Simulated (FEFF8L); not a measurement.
# YVO₃: extended fine structure at the V K edge

YVO₃, orthorhombic, space group Pnma (No. 62), a = 5.589 Å, b = 7.550 Å and c = 5.282 Å. The EXAFS of the V atoms was computed with FEFF from the structure: scattering paths within 5.5 Å, amplitude factor 1. Left: the oscillations, weighted by k². Right: the size of their Fourier transform over k from 3 to 14.5 1/Å. Ticks at the foot mark the neighbours' distances.

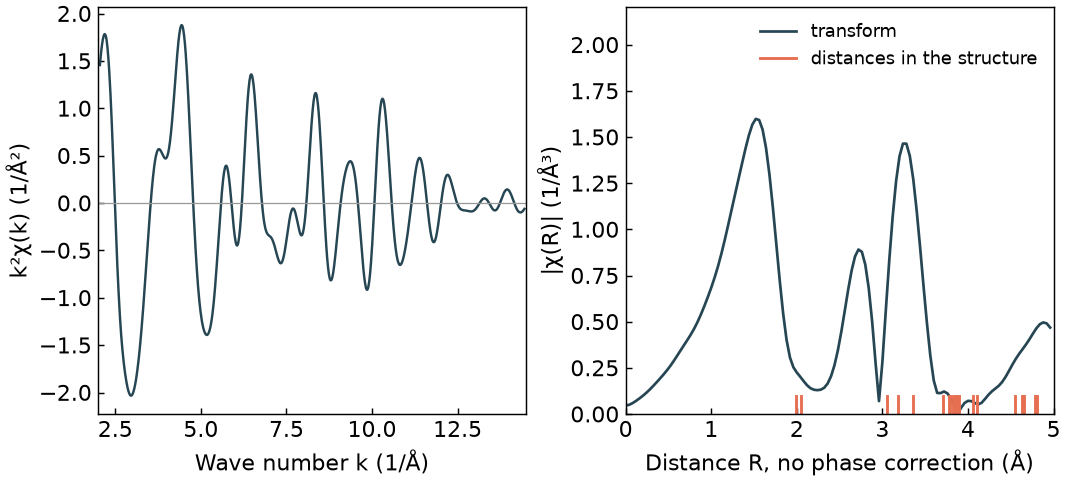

The transform's highest peak stands at 1.53 Å, 0.47 Å short of the nearest shell (four O at 1.99 Å and two O at 2.04 Å): without a phase correction peaks appear at too small a distance. Farther out follow two Y at 3.06 Å, two Y at 3.18 Å and two Y at 3.36 Å. The damping is that of 300 K in a Debye model with an assumed Debye temperature of 560 K. One Debye temperature serves for all pairs, so stiff bonds are damped too much and soft ones too little.

Cost of the run (FEFF8L, EXAFS paths, YVO3, core hole full): 0.59 s of wall time on 1 thread of Arm Neoverse V2, shared host.
